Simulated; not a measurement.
# A sum rule for CdI₂

CdI₂ in the trigonal space group P3̄m1; a = 4.244 Å and c = 6.859 Å. The run used PBE and spin–orbit coupling, for independent particles, on a mesh of 9 × 9 × 4 k-points, with Gaussian lines of 0.17 eV full width. The field points across the optic axis.

By the Kramers–Kronig relation, ε₂ at all energies fixes ε₁ at zero, which with the ions held still is ε∞.

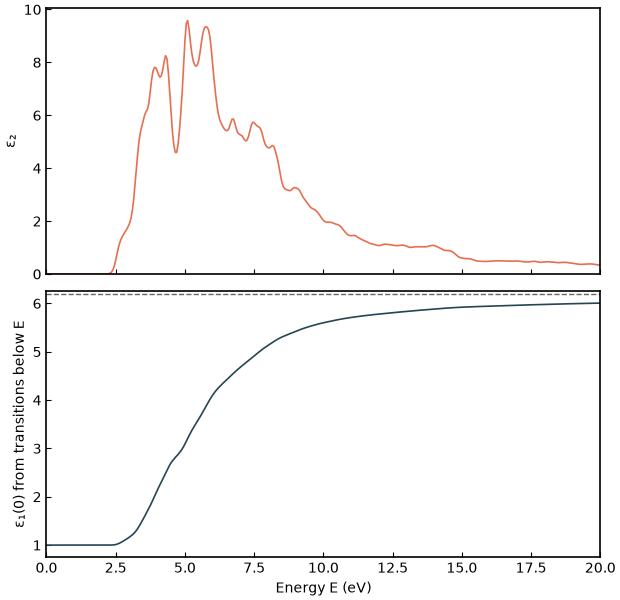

The lower curve adds up the transitions by ε₁(0) = 1 + (2/π) ∫ ε₂(E)/E dE, from zero to the energy on the axis. The dashed line marks where the run's own curve of ε₁ starts, 6.19. Half of what exceeds 1 is reached at 5.5 eV; transitions above 8 eV add 1.06. The integral ends at 6.01, so a small part comes from transitions beyond the plot. Weighted with E instead of 1/E, the same integral counts electrons: up to 20 eV it comes to 17.2 electrons for each CdI₂.

Without local fields ε∞ as a rule comes out larger than with them. Excitons are missing, so measured absorption is stronger near its onset. PBE as a rule gives too small a gap, and with it too large a dielectric constant.

Unless a measurement is named, the values are calculated.

Run time: 17 min on 4 threads of Arm Neoverse V1, shared host (SCF and optical response, PBE, spin-orbit, CdI2, 3 atoms, k-mesh 6×6×4, cutoff 420 eV, dense mesh 9×9×4).
